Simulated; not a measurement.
# The crystal structure of Ba₄P₂O

Ba₄P₂O (space group Cmce, No. 64); a = 7.196 Å, b = 16.592 Å and c = 7.536 Å. This is the relaxed structure, by PBE.

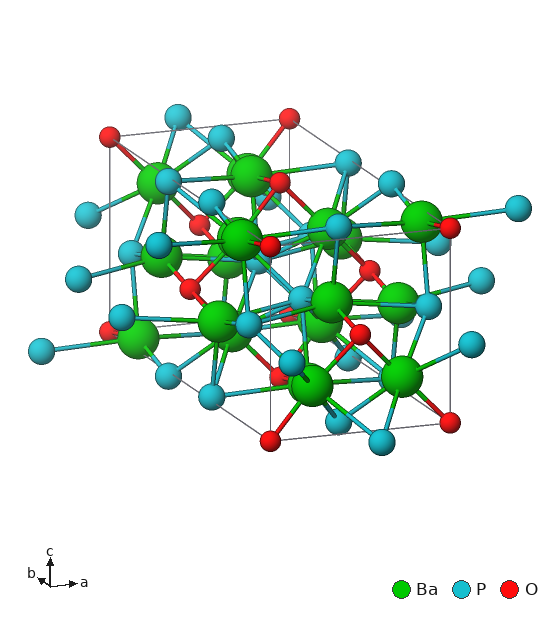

The frame is the conventional cell. Atoms beyond the cell are drawn where they complete the neighbours of those inside.

Of the 16 Ba atoms in the cell, 8 have four P and one O neighbours, three at 2.99–3.18 Å and two at 3.68 Å, at the corners of a distorted square pyramid. The other 8 have four P and two O neighbours, two at 2.62 Å and four at 3.34–3.56 Å. Each P is bound to eight Ba. Each O is bound to six Ba. The bonds link all atoms into one three-dimensional net.

The conventional cell holds 4 formula units in 899.7 Å³, which makes a density of 4.63 g/cm³. Whether Ba₄P₂O takes this structure at room conditions isn't tested here.

Run time: 2.8 min on 1 thread of Arm Neoverse V2, shared host (cell relaxation, PBE, Ba4P2O, 14 atoms, k-mesh 4×4×4, cutoff 420 eV).
